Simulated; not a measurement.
**BGeN (singlet): PBE, BLYP, r2SCAN, B97M-V, PBE0, B3LYP, wB97M-V, B2PLYP over vertical spin and charge gaps, def2-QZVPP**

How well do these functionals follow the top wave-function level for BGeN (singlet) over vertical spin and charge gaps?

Program: an electronic-structure code, Gaussian basis. Level of theory: def2-QZVPP, all electrons in the functionals, frozen cores in the correlation of double hybrids and RPA. These are calculated values, not measurements.

Plan: PBE, BLYP, r2SCAN, B97M-V, PBE0, B3LYP, wB97M-V, B2PLYP, at charge 0, singlet; charge 0, triplet; charge 1, doublet (not every functional at every point).

6 further runs of the same task are left out: 1 that didn't finish, 5 set aside as unsound or not needed.

## Step 1: The system

The geometry is a PBE0/def2-TZVP stationary point (not a proven minimum). No spin-orbit coupling is included. The filled d shell of Ge may be among the frozen orbitals whatever the setting's name suggests; the logs give the count.

3 atoms, charge 0, spin multiplicity 1.

Atoms are counted from 1 here; the program's logs count them from 0.

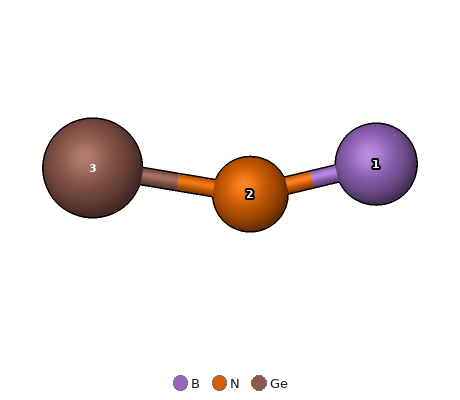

The geometry (boron purple, nitrogen orange, germanium brown); atoms are numbered from 1 in the order of the file.

No dispersion term is added; B97M-V, wB97M-V hold VV10 nonlocal correlation. B3LYP takes the VWN-RPA correlation.

The geometry shown and the zero of energy belong to the point charge 0, singlet. The yardstick, RCCSD(T), and other wave-function levels (R restricted, U unrestricted, valence and pair active spaces) come from earlier runs.

## Step 2: PBE, charge 0, singlet

in.yaml reads:

```yaml
crystal:
  periodic: [false, false, false]
  atoms:
    - {symbol: B, position_ang: [0.000000, -0.166299, 1.432524]}
    - {symbol: N, position_ang: [0.000000, 0.193885, 0.118033]}
    - {symbol: Ge, position_ang: [0.000000, -0.027586, -1.550557]}
basis:
  gaussian: {orbitals: "def2-QZVPP.json"}
hamiltonian: {xc: {name: PBE}}
output: {orbitals: {seedname: orbitals}}
```

The run is started by

```sh
$ dft run in.yaml --threads 1 --pin off --events-out ev --progress --plain --max-ram 2393MiB
```

Standard output:

```text
Functional definition: PBE
  name "PBE"
  cite "Perdew, Burke & Ernzerhof, Phys. Rev. Lett. 77, 3865 (1996) doi:10.1103/PhysRevLett.77.3865"
  parent pbe
  parameter kappa = 0.804
  parameter beta = 0.06672455060314922
  exchange = pbe_x(kappa = kappa, mu = beta*pi^2/3)
  correlation = pbe_c(beta = beta)
865 factors; their error is unknown
mean field evaluation 1: about -58656.9710 eV, gradient 8.9e1 eV
mean field evaluation 2: about -58499.0942 eV, gradient 2.1e2 eV
mean field evaluation 4: about -58643.4586 eV, gradient 6.6e1 eV
mean field evaluation 8: about -58673.2083 eV, gradient 2.2e0 eV
mean field evaluation 16: about -58673.2152 eV, gradient 2.4e-4 eV
mean field evaluation 32: about -58666.5642 eV, gradient 1.1e1 eV
mean field -58673.21520744 eV, -2156.2008887398 hartree, gradient 6.3e-5 eV, S^2 0.000000; 4 other end points of the search recorded, 0 dependent functions left out
reference -58673.21524057 eV, -2156.2008899574 hartree; 22, 22 occupied and 181, 181 virtual orbitals, 865 factors
Total energy: -58673.21524057 eV, -2156.2008899574 hartree
```

It took 9 s on 1 thread of Arm Neoverse V2, shared host.

## Step 3: PBE, charge 1, doublet

Changes to in.yaml since step 2:

```diff
@@ -8,2 +8,4 @@
   gaussian: {orbitals: "def2-QZVPP.json"}
+total_charge: 1
+magnetization: {spin_polarized: true, initial_magnetization: 1}
 hamiltonian: {xc: {name: PBE}}
```

Launched as before.

Standard output:

```text
Functional definition: PBE
  name "PBE"
  cite "Perdew, Burke & Ernzerhof, Phys. Rev. Lett. 77, 3865 (1996) doi:10.1103/PhysRevLett.77.3865"
  parent pbe
  parameter kappa = 0.804
  parameter beta = 0.06672455060314922
  exchange = pbe_x(kappa = kappa, mu = beta*pi^2/3)
  correlation = pbe_c(beta = beta)
865 factors; their error is unknown
mean field evaluation 1: about -58633.1627 eV, gradient 9.3e1 eV
mean field evaluation 2: about -58476.7644 eV, gradient 1.4e2 eV
mean field evaluation 4: about -58638.5568 eV, gradient 5.3e1 eV
mean field evaluation 8: about -58665.4075 eV, gradient 2.7e0 eV
mean field evaluation 16: about -58665.4402 eV, gradient 1.3e-3 eV
mean field -58665.44015698 eV, -2155.9151609054 hartree, gradient 4.7e-5 eV, S^2 0.761084; 0 other end points of the search recorded, 0 dependent functions left out
reference -58665.44019888 eV, -2155.9151624453 hartree; 22, 21 occupied and 181, 182 virtual orbitals, 865 factors
Total energy: -58665.44019888 eV, -2155.9151624453 hartree
```

It took 6 s on 1 thread of Arm Neoverse V2, shared host.

From the report: ⟨S²⟩ of the determinant 0.761 (pure doublet: 0.75).

From charge 0, singlet: +7.775 eV.

## Step 4: BLYP, charge 0, singlet

Changes to in.yaml since step 3:

```diff
@@ -8,5 +8,2 @@
   gaussian: {orbitals: "def2-QZVPP.json"}
-total_charge: 1
-magnetization: {spin_polarized: true, initial_magnetization: 1}
-hamiltonian: {xc: {name: PBE}}
-output: {orbitals: {seedname: orbitals}}
+hamiltonian: {xc: {name: BLYP}}
```

The command is unchanged.

Standard output:

```text
Functional definition: BLYP
  name "BLYP"
  cite "Becke, Phys. Rev. A 38, 3098 (1988) doi:10.1103/PhysRevA.38.3098"
  cite "Lee, Yang & Parr, Phys. Rev. B 37, 785 (1988) doi:10.1103/PhysRevB.37.785"
  parameter beta = 0.0042
  parameter a = 0.04918
  parameter b = 0.132
  parameter c = 0.2533
  parameter d = 0.349
  exchange = b88_x(beta = beta)
  correlation = lyp_c(a = a, b = b, c = c, d = d)
865 factors; their error is unknown
mean field evaluation 1: about -58668.4559 eV, gradient 9.4e1 eV
mean field evaluation 2: about -58496.4347 eV, gradient 2.1e2 eV
mean field evaluation 4: about -58654.6435 eV, gradient 6.9e1 eV
mean field evaluation 8: about -58686.0365 eV, gradient 2.4e0 eV
mean field evaluation 16: about -58686.0457 eV, gradient 3.1e-4 eV
mean field evaluation 32: about -58669.0018 eV, gradient 4.3e1 eV
mean field -58686.04566918 eV, -2156.6723995120 hartree, gradient 3.0e-5 eV, S^2 0.000000; 4 other end points of the search recorded, 0 dependent functions left out
reference -58686.04592883 eV, -2156.6724090537 hartree; 22, 22 occupied and 181, 181 virtual orbitals, 865 factors
Total energy: -58686.04592883 eV, -2156.6724090537 hartree
```

It took 10 s on 1 thread of Arm Neoverse V2, shared host.

## Step 5: BLYP, charge 1, doublet

Changes to in.yaml since step 4:

```diff
@@ -8,2 +8,4 @@
   gaussian: {orbitals: "def2-QZVPP.json"}
+total_charge: 1
+magnetization: {spin_polarized: true, initial_magnetization: 1}
 hamiltonian: {xc: {name: BLYP}}
```

The command is unchanged.

Standard output:

```text
Functional definition: BLYP
  name "BLYP"
  cite "Becke, Phys. Rev. A 38, 3098 (1988) doi:10.1103/PhysRevA.38.3098"
  cite "Lee, Yang & Parr, Phys. Rev. B 37, 785 (1988) doi:10.1103/PhysRevB.37.785"
  parameter beta = 0.0042
  parameter a = 0.04918
  parameter b = 0.132
  parameter c = 0.2533
  parameter d = 0.349
  exchange = b88_x(beta = beta)
  correlation = lyp_c(a = a, b = b, c = c, d = d)
865 factors; their error is unknown
mean field evaluation 1: about -58644.1761 eV, gradient 9.6e1 eV
mean field evaluation 2: about -58483.0943 eV, gradient 1.4e2 eV
mean field evaluation 4: about -58650.3666 eV, gradient 5.4e1 eV
mean field evaluation 8: about -58678.2527 eV, gradient 2.8e0 eV
mean field evaluation 16: about -58678.2858 eV, gradient 2.3e-3 eV
mean field -58678.28582438 eV, -2156.3872304754 hartree, gradient 1.7e-5 eV, S^2 0.756699; 0 other end points of the search recorded, 0 dependent functions left out
reference -58678.28611456 eV, -2156.3872411393 hartree; 22, 21 occupied and 181, 182 virtual orbitals, 865 factors
Total energy: -58678.28611456 eV, -2156.3872411393 hartree
```

Run time: 7 s. Hardware: 1 thread of Arm Neoverse V2, shared host.

From the report: ⟨S²⟩ of the determinant 0.757 (pure doublet: 0.75).

From charge 0, singlet: +7.760 eV.

## Step 6: r2SCAN, charge 0, singlet

Changes to in.yaml since step 5:

```diff
@@ -8,4 +8,2 @@
   gaussian: {orbitals: "def2-QZVPP.json"}
-total_charge: 1
-magnetization: {spin_polarized: true, initial_magnetization: 1}
-hamiltonian: {xc: {name: BLYP}}
+hamiltonian: {xc: {name: r2SCAN}}
```

Launched as before.

Standard output, cut to the lines that bear on the results:

```text
Functional definition: r2SCAN
  name "r2SCAN"
  cite "Furness, Kaplan, Ning, Perdew & Sun, J. Phys. Chem. Lett. 11, 8208 (2020) doi:10.1021/acs.jpclett.0c02405"
  cite "Furness, Kaplan, Ning, Perdew & Sun, J. Phys. Chem. Lett. 11, 9248 (2020) doi:10.1021/acs.jpclett.0c03077"
  parent r2scan
[...]
865 factors; their error is unknown
[...]
mean field -58682.71361264 eV, -2156.5499486926 hartree, gradient 5.1e-5 eV, S^2 0.000000; 4 other end points of the search recorded, 0 dependent functions left out
reference -58682.71362323 eV, -2156.5499490819 hartree; 22, 22 occupied and 181, 181 virtual orbitals, 865 factors
Total energy: -58682.71362323 eV, -2156.5499490819 hartree
```

Wall time 21 s (1 thread of Arm Neoverse V2, shared host); peak memory 0.25 GiB.

## Step 7: r2SCAN, charge 1, doublet

Changes to in.yaml since step 6:

```diff
@@ -8,2 +8,4 @@
   gaussian: {orbitals: "def2-QZVPP.json"}
+total_charge: 1
+magnetization: {spin_polarized: true, initial_magnetization: 1}
 hamiltonian: {xc: {name: r2SCAN}}
```

Same command.

Standard output:

```text
Functional definition: r2SCAN
  name "r2SCAN"
  cite "Furness, Kaplan, Ning, Perdew & Sun, J. Phys. Chem. Lett. 11, 8208 (2020) doi:10.1021/acs.jpclett.0c02405"
  cite "Furness, Kaplan, Ning, Perdew & Sun, J. Phys. Chem. Lett. 11, 9248 (2020) doi:10.1021/acs.jpclett.0c03077"
  parent r2scan
  parameter k0 = 0.174
  parameter k1 = 0.065
  parameter a1 = 4.9479
  exchange = r2scan_x(k0 = k0, k1 = k1, a1 = a1)
  correlation = r2scan_c
865 factors; their error is unknown
mean field evaluation 1: about -58647.0102 eV, gradient 8.5e1 eV
mean field evaluation 2: about -58510.8827 eV, gradient 1.3e2 eV
mean field evaluation 4: about -58652.6274 eV, gradient 4.7e1 eV
mean field evaluation 8: about -58675.0472 eV, gradient 1.5e0 eV
mean field evaluation 16: about -58675.0576 eV, gradient 2.8e-3 eV
mean field -58675.05758003 eV, -2156.2685946835 hartree, gradient 2.5e-5 eV, S^2 0.766726; 0 other end points of the search recorded, 0 dependent functions left out
reference -58675.05759538 eV, -2156.2685952476 hartree; 22, 21 occupied and 181, 182 virtual orbitals, 865 factors
Total energy: -58675.05759538 eV, -2156.2685952476 hartree
```

It took 14 s on 1 thread of Arm Neoverse V2, shared host; peak memory 0.28 GiB.

From the report: ⟨S²⟩ of the determinant 0.767 (pure doublet: 0.75).

From charge 0, singlet: +7.656 eV.

## Step 8: B97M-V, charge 0, singlet

Changes to in.yaml since step 7:

```diff
@@ -8,4 +8,2 @@
   gaussian: {orbitals: "def2-QZVPP.json"}
-total_charge: 1
-magnetization: {spin_polarized: true, initial_magnetization: 1}
-hamiltonian: {xc: {name: r2SCAN}}
+hamiltonian: {xc: {name: B97M-V}}
```

Launched as before.

Standard output, cut to the lines that bear on the results:

```text
Functional definition: B97M-V
  name "B97M-V"
  cite "Mardirossian & Head-Gordon, J. Chem. Phys. 142, 074111 (2015) doi:10.1063/1.4907719"
  cite "Becke, J. Chem. Phys. 107, 8554 (1997) doi:10.1063/1.475007"
  cite "Vydrov & Van Voorhis, J. Chem. Phys. 133, 244103 (2010) doi:10.1063/1.3521275"
  # Of w^i u^j: cxij and so on, Table III.
[...]
  gx(w, u) = cx00 + cx01*u + cx02*u^2 + (cx10 + cx11*u)*w
  gss(w, u) = css00 + css02*u^2 + css10*w + (css32*w^3 + css42*w^4)*u^2
  gos(w, u) = cos00 + cos01*u + cos03*u^3 + cos10*w + cos32*w^3*u^2
[...]
      + integral(e_c_pw_mod_opposite_spin*gos(b97_w_opposite, b97_u_opposite)) + vv10(b, c)
865 factors; their error is unknown
[...]
mean field -58673.82746066 eV, -2156.2233886305 hartree, gradient 1.9e-5 eV, S^2 0.000000; 4 other end points of the search recorded, 0 dependent functions left out
reference -58673.82751001 eV, -2156.2233904443 hartree; 22, 22 occupied and 181, 181 virtual orbitals, 865 factors
Total energy: -58673.82751001 eV, -2156.2233904443 hartree
```

Run time: 28 s. Hardware: 1 thread of Arm Neoverse V2, shared host; peak memory 0.28 GiB.

## Step 9: B97M-V, charge 1, doublet

Changes to in.yaml since step 8:

```diff
@@ -8,2 +8,4 @@
   gaussian: {orbitals: "def2-QZVPP.json"}
+total_charge: 1
+magnetization: {spin_polarized: true, initial_magnetization: 1}
 hamiltonian: {xc: {name: B97M-V}}
```

Same command.

Standard output, cut to the lines that bear on the results:

```text
Functional definition: B97M-V
  name "B97M-V"
  cite "Mardirossian & Head-Gordon, J. Chem. Phys. 142, 074111 (2015) doi:10.1063/1.4907719"
  cite "Becke, J. Chem. Phys. 107, 8554 (1997) doi:10.1063/1.475007"
  cite "Vydrov & Van Voorhis, J. Chem. Phys. 133, 244103 (2010) doi:10.1063/1.3521275"
  # Of w^i u^j: cxij and so on, Table III.
[...]
  gx(w, u) = cx00 + cx01*u + cx02*u^2 + (cx10 + cx11*u)*w
  gss(w, u) = css00 + css02*u^2 + css10*w + (css32*w^3 + css42*w^4)*u^2
  gos(w, u) = cos00 + cos01*u + cos03*u^3 + cos10*w + cos32*w^3*u^2
[...]
      + integral(e_c_pw_mod_opposite_spin*gos(b97_w_opposite, b97_u_opposite)) + vv10(b, c)
865 factors; their error is unknown
[...]
mean field -58665.91577659 eV, -2155.9326396037 hartree, gradient 3.4e-5 eV, S^2 0.764936; 0 other end points of the search recorded, 0 dependent functions left out
reference -58665.91583508 eV, -2155.9326417532 hartree; 22, 21 occupied and 181, 182 virtual orbitals, 865 factors
Total energy: -58665.91583508 eV, -2155.9326417532 hartree
```

Run time: 19 s. Hardware: 1 thread of Arm Neoverse V2, shared host; peak memory 0.34 GiB.

From the report: ⟨S²⟩ of the determinant 0.765 (pure doublet: 0.75).

From charge 0, singlet: +7.912 eV.

## Step 10: PBE0, charge 0, singlet

Changes to in.yaml since step 9:

```diff
@@ -8,4 +8,3 @@
   gaussian: {orbitals: "def2-QZVPP.json"}
-total_charge: 1
-magnetization: {spin_polarized: true, initial_magnetization: 1}
-hamiltonian: {xc: {name: B97M-V}}
+hamiltonian: {xc: {name: PBE0}}
+output: {orbitals: {seedname: orbitals}}
```

Launched as before.

Standard output:

```text
Functional definition: PBE0
  name "PBE0"
  cite "Adamo & Barone, J. Chem. Phys. 110, 6158 (1999) doi:10.1063/1.478522"
  cite "Perdew, Burke & Ernzerhof, Phys. Rev. Lett. 77, 3865 (1996) doi:10.1103/PhysRevLett.77.3865"
  parent pbe
  parameter a = 0.25
  parameter kappa = 0.804
  parameter beta = 0.06672455060314922
  exchange = (1 - a)*pbe_x(kappa = kappa, mu = beta*pi^2/3) + a*exact_x
  correlation = pbe_c(beta = beta)
912 factors; their error is unknown
mean field evaluation 1: about -58662.2689 eV, gradient 7.6e1 eV
mean field evaluation 2: about -58569.4661 eV, gradient 1.7e2 eV
mean field evaluation 4: about -58673.7720 eV, gradient 1.4e1 eV
mean field evaluation 8: about -58674.2804 eV, gradient 4.6e-2 eV
mean field evaluation 16: about -58674.4248 eV, gradient 1.3e-4 eV
mean field -58674.42478038 eV, -2156.2453397255 hartree, gradient 1.2e-5 eV, S^2 0.000000; 0 other end points of the search recorded, 0 dependent functions left out
reference -58674.42480548 eV, -2156.2453406478 hartree; 22, 22 occupied and 181, 181 virtual orbitals, 912 factors
Total energy: -58674.42480548 eV, -2156.2453406478 hartree
```

Run time: 5.5 s. Hardware: 1 thread of Arm Neoverse V2, shared host; peak memory 0.38 GiB.

(Part 1 of 2 ends here.)
